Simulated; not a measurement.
**Ge2SeN2 (Cmc2_1): G0W0 under other settings**

Aim: change settings of a G0W0 run on Ge2SeN2 (Cmc2_1) and see what moves.

Program: an electronic-structure code. Level of theory: G0W0 on PBE, plane waves, PAW; PAW set soft_1. Results are calculated unless marked as measured.

## 1. The structure

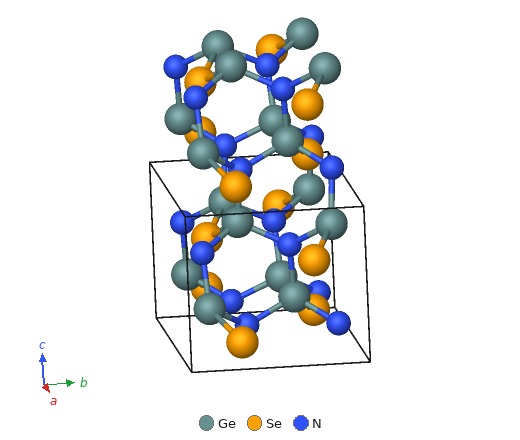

The cell as given, slightly off an axis (germanium teal, selenium orange, nitrogen blue). 1×1×2 cells are drawn. This picture shows the conventional cell, with its axes. Some periodic images of atoms are drawn too.

Coordinates:

```cif
data_structure
_symmetry_space_group_name_H-M 'P 1'
_symmetry_Int_Tables_number 1
_cell_length_a 6.3648
_cell_length_b 6.3648
_cell_length_c 5.1832
_cell_angle_alpha 90.000
_cell_angle_beta 90.000
_cell_angle_gamma 55.256
_cell_volume 172.54
loop_
_atom_site_label
_atom_site_type_symbol
_atom_site_fract_x
_atom_site_fract_y
_atom_site_fract_z
_atom_site_occupancy
Ge1 Ge 0.33382 0.03403 0.33372 1
Ge2 Ge 0.96597 0.66618 0.33372 1
Ge3 Ge 0.66618 0.96597 0.83372 1
Ge4 Ge 0.03403 0.33382 0.83372 1
Se5 Se 0.28980 0.71020 0.17403 1
Se6 Se 0.71020 0.28980 0.67403 1
N7 N 0.34673 0.09056 0.68127 1
N8 N 0.90944 0.65327 0.68127 1
N9 N 0.65327 0.90944 0.18127 1
N10 N 0.09056 0.34673 0.18127 1
```

The cell and positions are those that the Materials Project relaxed with its own functionals (PBE, PBE+U or r2SCAN), kept fixed.

## 2. The base run: 2×2×2 mesh, 439 empty bands, screening to 108 eV, PAW set soft_1 files

G0W0 replaces the xc potential by the self-energy, built once from these orbitals. Only a window of levels is corrected, while the sums run over the empty bands that the input names. This step takes PAW set soft_1 files.

The input, input.yaml:

```yaml
crystal:
  lattice:
    - [5.6390191657, -2.9515389733, 0.0]
    - [5.6390191657, 2.9515389733, 0.0]
    - [0.0, 0.0, 5.183237]
  atoms:
    - { symbol: Ge, position: [0.333819, 0.03403, 0.33372] }
    - { symbol: Ge, position: [0.96597, 0.666181, 0.33372] }
    - { symbol: Ge, position: [0.666181, 0.96597, 0.83372] }
    - { symbol: Ge, position: [0.03403, 0.333819, 0.83372] }
    - { symbol: Se, position: [0.289802, 0.710198, 0.174027] }
    - { symbol: Se, position: [0.710198, 0.289802, 0.674027] }
    - { symbol: "N", position: [0.346734, 0.090559, 0.681267] }
    - { symbol: "N", position: [0.909441, 0.653266, 0.681267] }
    - { symbol: "N", position: [0.653266, 0.909441, 0.181267] }
    - { symbol: "N", position: [0.090559, 0.346734, 0.181267] }
kpoints:
  mp_grid: { grid: [2, 2, 2] }
hamiltonian:
  xc: pbe
  pseudopotentials: { kind: paw, paw: { folder: soft_1 } }
scf:
  occupations: { method: fixed }
gw:
  n_empty_bands: 439
  ecut_chi: 108
  qp_bands: [v3, c3]
  qp_kpoints: band_edges
  screening: { model: contour_deformation }
```

The run is started by

```bash
$ dft run input.yaml --threads 2 --pin off --max-ram 92160MiB --backend cuda --events-out ev --progress --plain --runs-dir out --devices 1 --max-vram 13GiB
```

Numbers of over 12 decimals in the logs are rounded to 6 here.

The program printed:

```text
GPUs: using 1 of 1 available (devices: 1).
Engine: dft, x86_64-unknown-linux-gnu
Pseudopotentials: kind: paw
Pseudopotential: Ge, paw, valence charge 14, recommended cutoff 420 eV (normal), soft_1/Ge.paw
Pseudopotential: Se, paw, valence charge 16, recommended cutoff 420 eV (normal), soft_1/Se.paw
Pseudopotential: N, paw, valence charge 5, recommended cutoff 420 eV (normal), soft_1/N.paw
Functional definition: PBE
  parameter kappa = 0.804
  parameter beta = 0.066725
  exchange = pbe_x(kappa = kappa, mu = beta*pi^2/3)
  correlation = pbe_c(beta = beta)
device memory: the entry about to start is reckoned to put 2.5 GiB on a device that reports 25.8 GiB free (of which the cap on the GPU budget leaves the run 13.0 GiB)
GPU FFT provider: cuFFT
GPU libraries: cuBLAS 13.8.2, cuFFT 12.4.0, cuSOLVER 12.3.4
Crystal: 10 atoms, lattice volume = 172.537 Å³
Basis set: ecut = 420 eV, 3383 PW (Γ)
Bands: 65, of which v1, the nominal top of the filled ones, is band 54 counted from 1 (53 counted from 0)
Symmetry: 4 space group operations
Space group: Cmc21 (ITA 36), of the structure as read, at distance tolerance 5.6e-5 Å
k-points: 6 of 8
Non-local potential: Ge, projectors of the file, l = 0: 2, l = 1: 2, l = 2: 3, l = 3: 1
Non-local potential: Se, projectors of the file, l = 0: 2, l = 1: 2, l = 2: 3, l = 3: 1
Non-local potential: N, projectors of the file, l = 0: 2, l = 1: 2, l = 2: 1
PAW form: soft (Blöchl's): semilocal exchange-correlation on the pseudo side does not see the compensation charge
PAW one-centre angular grid: Ge, 590 points (default); XC on 64 Gauss nodes
PAW one-centre angular grid: Se, 590 points (default); XC on 64 Gauss nodes
PAW one-centre angular grid: N, 110 points (default); XC on 64 Gauss nodes
Initial density: superposition of atomic densities (chi_scale 0.1, normalization cell, long waves kept (reshape's long-wave potential 0.02 eV rms))
Initial wavefunctions: pseudopotential atomic-orbital guess
GPU buffer pool allocated for 72900 grid points (all kernels)
GPU transforms: local potential and band sums: pruned to the plane-wave sphere, on 45×45×36
Functional: x = pbe(κ = 0.804, μ = 0.219515), c = pbe(β = 0.066725)
SCF iter   1: F=—  HF=-29658.042949 eV  |F-HF|=—  |Δ(HF+E_count)|=         —  Δρ=9.22e-2  dr2=1.53e1  ethr=3.10e-3  ⟨swp⟩=5.0  Hψ=1256  notcnv=0  defer=52
preconditioner: auto → Resta (q_TF=auto, 2.523 Å⁻¹)  ε∞=2.7  [insulator: Δε(μ)=1.058 eV  Ē_g=20.237 eV  n_scr=46 (ndim 8)  ℏωp=26.5 eV  f_vac=0.060  ε∞_Penn≈2.7]
SCF iter   2: F=—  HF=-29654.492041 eV  |F-HF|=—  |Δ(HF+E_count)|=    3.55e0  Δρ=3.94e-2  dr2=1.40e0  ethr=3.10e-3  ⟨swp⟩=3.0  Hψ=647  notcnv=0  defer=47
[...]
NSCF: frozen V_eff on 1 k-points
SCF converged after 9 iterations
Free energy (F): -29654.248674 eV
Harris-Foulkes:  -29654.248673 eV  (|F-HF|=1.19e-7)
Internal energy: -29654.248674 eV  (E = F + TS)
E sigma→0 (E₀):  -29654.248674 eV
Fermi energy:    6.773391 eV
--- Per-component energies (eV) ---
  E_band       = -1471.789759
  E_kinetic    = 1105.108493
  E_local      = -16151.068712  (includes V_loc(G=0)·N_el)
  E_nonlocal   = 321.054008
  E_hartree    = 7823.574994
  E_xc         = -688.457677
  E_vxc        = -735.282711  (∫ρ·V_xc dr)
  E_paw        = -12846.658441  (= ΣΔE_a)
  E_vpaw       = -1658.742709  (= ΣTr[D̂ρ^β])
  E_aug_tail   = 0.002953  (compensation charges beyond the density's cutoff)
  E_ewald      = -9217.804291
  E_smearing   = -0.000000  (= −TS)
  E_closure    = -0.000000  (closes the sum)
  Σ components = -29654.248674   (vs F -29654.248674, Δ=0.00e0)
--- Band table (eV; the first three rows and the last of 6) ---
  k-point 0: bands = [... 50 lower, 5.8504, 6.4508, 6.5717, 6.6563, 8.4801, 9.8463, 9.8808, 11.2257, ... 7 higher]
  k-point 1: bands = [... 50 lower, 6.1191, 6.1191, 6.4863, 6.4863, 9.7517, 9.7517, 9.8701, 9.8701, ... 7 higher]
  k-point 2: bands = [... 50 lower, 5.5241, 5.5973, 6.4241, 6.7363, 10.0495, 10.0577, 10.6411, 11.2287, ... 7 higher]
  k-point 5: bands = [... 50 lower, 5.7523, 5.7523, 6.2632, 6.2632, 10.4129, 10.4129, 10.6833, 10.6833, ... 7 higher]
--- G₀W₀: contour deformation, 7 samples at zero and on the imaginary axis and 1 off it, 8 q-points, 439 empty bands' worth ---
  eigenvalues of the whole cell's RPA ε∞ on this k-mesh (on a slab, of 1 + 4πα/V) = 6.2889, 6.7470, 8.9832; static W/v taken at q = 0 is 0.138545
  bands read: the sum over 493 bands ends inside a degenerate multiplet in 3 slots, whose members it reads at an even weight; the widest, k=1: bands 493 to 494 (counted from 1) at 1/2 each
  gw.qp_kpoints: band_edges: 6 of 6 stored k-points solved, in 1 pass; an edge of the gap read off the rows below is read off those points alone
    ik  band        ε_KS         Σx   Σc(E_QP)       V_xc       Z   E_QP_lin       E_QP  E_QP is
     0    52      6.4508   -20.5359     2.6583   -17.4468  0.7436     6.0157     6.0201  root
     0    53      6.5717   -18.9552     2.7136   -15.6036  0.7368     5.9210     5.9337  root
     0    54      6.6563   -18.8353     2.5116   -15.6866  0.7402     6.0071     6.0193  root
     0    55      8.4801   -12.1973    -3.6969   -16.4746  0.7666     9.0675     9.0605  root
     0    56      9.8463   -11.3915    -3.9415   -15.9357  0.7663    10.4574    10.4489  root
     0    57      9.8808    -8.6936    -4.0253   -13.0848  0.7763    10.2497    10.2467  root
     1    52      6.1191   -20.4614     2.9876   -17.0089  0.7383     5.6488     5.6543  root
     1    53      6.4863   -18.7762     2.6132   -15.5908  0.7378     5.9047     5.9143  root
[...]
5    54      6.2632   -17.8050     2.5523   -14.5754  0.7354     5.5704     5.5859  root
     5    55     10.4129   -11.2736    -4.2469   -16.1618  0.7643    11.0649    11.0541  root
     5    56     10.4129   -11.2736    -4.2469   -16.1618  0.7643    11.0649    11.0541  root
     5    57     10.6833   -10.3193    -4.2336   -15.1559  0.7639    11.2964    11.2863  root
```

Wall time 14 s (1 × NVIDIA H100 80GB HBM3 (shared by 6 runs) with 2 threads of AMD EPYC 7R13 (Zen 3), shared host); peak memory 1.5 GiB; 15 s of CPU time.

The column dr2 measures how far the density is from self-consistency, as an energy; F and HF (Harris–Foulkes) agree once it is small.

This step gave:

```
bands summed                                 : 493
RPA ε∞ on this mesh (eigenvalues)            : 6.289, 6.747, 8.983
plane waves in the screening matrix          : 433
q-points in the mesh                         : 8
G0W0 gap on the mesh                         : 2.888 eV
k of the valence top                         : 0, -0.5, 0
k of the conduction bottom                   : 0, 0, 0
starting gap on the mesh                     : 1.707 eV
Z at the valence top                         : 0.7377
Z at the conduction bottom                   : 0.7666
least direct G0W0 gap on the computed points : 3.040 eV
```

The gap on the mesh goes from 1.71 eV to 2.89 eV, a correction of +1.18 eV, though a band edge has moved to another state.

## 3. Variant: larger pair-density box

Edit input.yaml of step 2 so:

```diff
@@ -24,4 +24,4 @@
 gw:
-  n_empty_bands: 439
-  ecut_chi: 108
+  n_empty_bands: 391
+  ecut_chi: 100
   qp_bands: [v3, c3]
@@ -29 +29,2 @@
   screening: { model: contour_deformation }
+  ecutfock_ratio: 2
```

The program printed:

```text
GPUs: using 1 of 1 available (devices: 1).
[...]
GPU FFT provider: cuFFT
GPU libraries: cuBLAS 13.8.2, cuFFT 12.4.0, cuSOLVER 12.3.4
Crystal: 10 atoms, lattice volume = 172.537 Å³
Basis set: ecut = 420 eV, 3383 PW (Γ)
Bands: 65, of which v1, the nominal top of the filled ones, is band 54 counted from 1 (53 counted from 0)
Symmetry: 4 space group operations
[...]
k-points: 6 of 8
[...]
GPU buffer pool allocated for 72900 grid points (all kernels)
[...]
SCF iter   1: F=—  HF=-29658.042949 eV  |F-HF|=—  |Δ(HF+E_count)|=         —  Δρ=9.22e-2  dr2=1.53e1  ethr=3.10e-3  ⟨swp⟩=5.0  Hψ=1256  notcnv=0  defer=52
[...]
SCF iter   9: F=-29654.248674 eV  HF=-29654.248673 eV  |F-HF|=1.19e-7  |Δ(HF+E_count)|=   6.05e-6  Δρ=5.96e-6  dr2=6.75e-8  ethr=9.26e-11  ⟨swp⟩=9.5  Hψ=1807  notcnv=0
SCF 1 converged in 9 iterations: F = -29654.248674 eV  dr2 = 6.75e-8
[...]
NSCF: frozen V_eff on 6 k-points
[...]
G₀W₀ screening: q 1/6
[... further progress lines ...]
[...]
SCF converged after 9 iterations
Free energy (F): -29654.248674 eV
[...]
Internal energy: -29654.248674 eV  (E = F + TS)
E sigma→0 (E₀):  -29654.248674 eV
Fermi energy:    6.773391 eV
[...]
--- Band table (eV; the first three rows and the last of 6) ---
  k-point 0: bands = [... 50 lower, 5.8504, 6.4508, 6.5717, 6.6563, 8.4801, 9.8463, 9.8808, 11.2257, ... 7 higher]
  k-point 1: bands = [... 50 lower, 6.1191, 6.1191, 6.4863, 6.4863, 9.7517, 9.7517, 9.8701, 9.8701, ... 7 higher]
  k-point 2: bands = [... 50 lower, 5.5241, 5.5973, 6.4241, 6.7363, 10.0495, 10.0577, 10.6411, 11.2287, ... 7 higher]
  k-point 5: bands = [... 50 lower, 5.7523, 5.7523, 6.2632, 6.2632, 10.4129, 10.4129, 10.6833, 10.6833, ... 7 higher]
[...]
0    52      6.4508   -20.5359     2.6987   -17.4468  0.7440     6.0569     6.0605  root
     0    53      6.5717   -18.9552     2.7476   -15.6036  0.7370     5.9565     5.9678  root
     0    54      6.6563   -18.8353     2.5451   -15.6866  0.7404     6.0419     6.0528  root
     0    55      8.4801   -12.1973    -3.6579   -16.4746  0.7669     9.1075     9.0994  root
     0    56      9.8463   -11.3915    -3.9022   -15.9357  0.7665    10.4981    10.4882  root
     0    57      9.8808    -8.6936    -3.9978   -13.0848  0.7763    10.2777    10.2743  root
     1    52      6.1191   -20.4614     3.0263   -17.0089  0.7387     5.6884     5.6930  root
     1    53      6.4863   -18.7762     2.6480   -15.5908  0.7380     5.9406     5.9490  root
[...]
5    54      6.2632   -17.8050     2.5817   -14.5754  0.7356     5.6013     5.6152  root
     5    55     10.4129   -11.2736    -4.2076   -16.1618  0.7645    11.1057    11.0934  root
     5    56     10.4129   -11.2736    -4.2076   -16.1618  0.7645    11.1057    11.0934  root
     5    57     10.6833   -10.3193    -4.1970   -15.1559  0.7641    11.3344    11.3227  root
```

Elapsed: 15 s, on 1 × NVIDIA H100 80GB HBM3 (shared by 6 runs) with 2 threads; peak memory 1.4 GiB.

The G0W0 gap on the mesh is 2.891 eV.

Against the base:

```tsv
setting	base	variant
empty bands	439	391
screening cutoff (eV)	108	100
ecutfock ratio	-	2
```

```tsv
quantity	variant	base
starting gap on the mesh	1.707	1.707
G0W0 gap on the mesh	2.891	2.888
least direct G0W0 gap on the computed points	3.039	3.040
Z at the valence top	0.738	0.738
Z at the conduction bottom	0.767	0.767
```

## 4. Variant: plasmon pole at a typed frequency

Edit input.yaml of step 3 so:

```diff
@@ -28,3 +28,3 @@
   qp_kpoints: band_edges
-  screening: { model: contour_deformation }
-  ecutfock_ratio: 2
+  screening: { model: godby_needs }
+  plasmon_pole_fit_frequency: 25
```

The program printed:

```text
GPUs: using 1 of 1 available (devices: 1).
[...]
GPU FFT provider: cuFFT
GPU libraries: cuBLAS 13.8.2, cuFFT 12.4.0, cuSOLVER 12.3.4
Crystal: 10 atoms, lattice volume = 172.537 Å³
Basis set: ecut = 420 eV, 3383 PW (Γ)
Bands: 65, of which v1, the nominal top of the filled ones, is band 54 counted from 1 (53 counted from 0)
Symmetry: 4 space group operations
[...]
k-points: 6 of 8
[...]
GPU buffer pool allocated for 72900 grid points (all kernels)
[...]
SCF iter   1: F=—  HF=-29658.042949 eV  |F-HF|=—  |Δ(HF+E_count)|=         —  Δρ=9.22e-2  dr2=1.53e1  ethr=3.10e-3  ⟨swp⟩=5.0  Hψ=1256  notcnv=0  defer=52
[...]
SCF iter   9: F=-29654.248674 eV  HF=-29654.248673 eV  |F-HF|=1.19e-7  |Δ(HF+E_count)|=   6.05e-6  Δρ=5.96e-6  dr2=6.75e-8  ethr=9.26e-11  ⟨swp⟩=9.5  Hψ=1807  notcnv=0
SCF 1 converged in 9 iterations: F = -29654.248674 eV  dr2 = 6.75e-8
[...]
G₀W₀ screening: q 1/6
[... further progress lines ...]
[...]
SCF converged after 9 iterations
Free energy (F): -29654.248674 eV
[...]
Internal energy: -29654.248674 eV  (E = F + TS)
E sigma→0 (E₀):  -29654.248674 eV
Fermi energy:    6.773391 eV
[...]
--- Band table (eV; the first three rows and the last of 6) ---
  k-point 0: bands = [... 50 lower, 5.8504, 6.4508, 6.5717, 6.6563, 8.4801, 9.8463, 9.8808, 11.2257, ... 7 higher]
  k-point 1: bands = [... 50 lower, 6.1191, 6.1191, 6.4863, 6.4863, 9.7517, 9.7517, 9.8701, 9.8701, ... 7 higher]
  k-point 2: bands = [... 50 lower, 5.5241, 5.5973, 6.4241, 6.7363, 10.0495, 10.0577, 10.6411, 11.2287, ... 7 higher]
  k-point 5: bands = [... 50 lower, 5.7523, 5.7523, 6.2632, 6.2632, 10.4129, 10.4129, 10.6833, 10.6833, ... 7 higher]
--- G₀W₀: ω_p = 25.0000 eV, 8 q-points, 391 empty bands' worth ---
[...]
GN-PPA: 500688/1235053 pairs with Re ω̃² < 0 across q-mesh
[...]
0    52      6.4508   -20.5359     2.7272   -17.4468  0.7759     6.0881     6.0890  root
     0    53      6.5717   -18.9552     2.7318   -15.6036  0.7783     5.9491     5.9519  root
     0    54      6.6563   -18.8353     2.5322   -15.6866  0.7808     6.0372     6.0398  root
     0    55      8.4801   -12.1973    -3.5976   -16.4746  0.7952     9.1623     9.1599  root
     0    56      9.8463   -11.3915    -3.8360   -15.9357  0.7966    10.5573    10.5545  root
     0    57      9.8808    -8.6936    -3.9683   -13.0848  0.8068    10.3049    10.3038  root
     1    52      6.1191   -20.4614     3.0474   -17.0089  0.7728     5.7129     5.7140  root
     1    53      6.4863   -18.7762     2.6415   -15.5908  0.7781     5.9404     5.9425  root
[...]
5    54      6.2632   -17.8050     2.5421   -14.5754  0.7804     5.5723     5.5757  root
     5    55     10.4129   -11.2736    -4.1337   -16.1618  0.7969    11.1709    11.1674  root
     5    56     10.4129   -11.2736    -4.1337   -16.1618  0.7969    11.1709    11.1674  root
     5    57     10.6833   -10.3193    -4.1283   -15.1559  0.7986    11.3947    11.3916  root
```

Wall time 18 s (1 × NVIDIA H100 80GB HBM3 (shared by 6 runs) with 2 threads); peak memory 1.5 GiB; 22 s of CPU time.

The G0W0 gap on the mesh is 2.946 eV.

Against the base:

```tsv
setting	base	variant
empty bands	439	391
screening cutoff (eV)	108	100
frequency model	contour deformation	plasmon pole
plasmon pole fit frequency	-	25
```

```tsv
quantity	variant	base
starting gap on the mesh	1.707	1.707
G0W0 gap on the mesh	2.946	2.888
least direct G0W0 gap on the computed points	3.071	3.040
Z at the valence top	0.776	0.738
Z at the conduction bottom	0.795	0.767
```

## 5. What came out

- base: 2.89 eV, 14 s
- larger pair-density box: 2.89 eV, 15 s
- plasmon pole at a typed frequency: 2.95 eV, 18 s

**Reading.** Larger pair-density box: the gap moves by +0.003 eV. The variant differs from the base in empty bands, screening cutoff and ecutfock ratio together, so the change can't be laid to one of them. Plasmon pole at a typed frequency: the gap moves by +0.06 eV. The variant differs from the base in empty bands, screening cutoff, frequency model and plasmon pole fit frequency together, so the change can't be laid to one of them. All runs here use a coarse mesh and modest cutoffs; they test settings and are not final values. The 2×2×2 mesh is coarse for this cell (its supercell is 10 Å along the shortest edge). The RPA ε∞ on it, from the PBE start, is 6.29, 6.75 and 8.98; such meshes misread the long-range screening, most where the gap is narrow. The many-body steps are scalar-relativistic: spin-orbit coupling is not in them.

[Paths, hosts, dates, memory and timing lines, banners, echoed tables and standing remarks are left out of the program output.]

[Logs are printed without paths, hosts, clocks, repeated set-up lines and the standing remarks that a program may print on its own settings, such as how far it seeks lower states.]

[Runs of the session that timed out or met a known fault of the program may be left out.]

[Cells called generated may have been cut or substituted from an entry of the Crystallography Open Database or the Materials Project.]

[Hosts, paths, dates, database ids (printed as entryN), source tags and the programs' standing remarks are cut or masked in the printed files.]
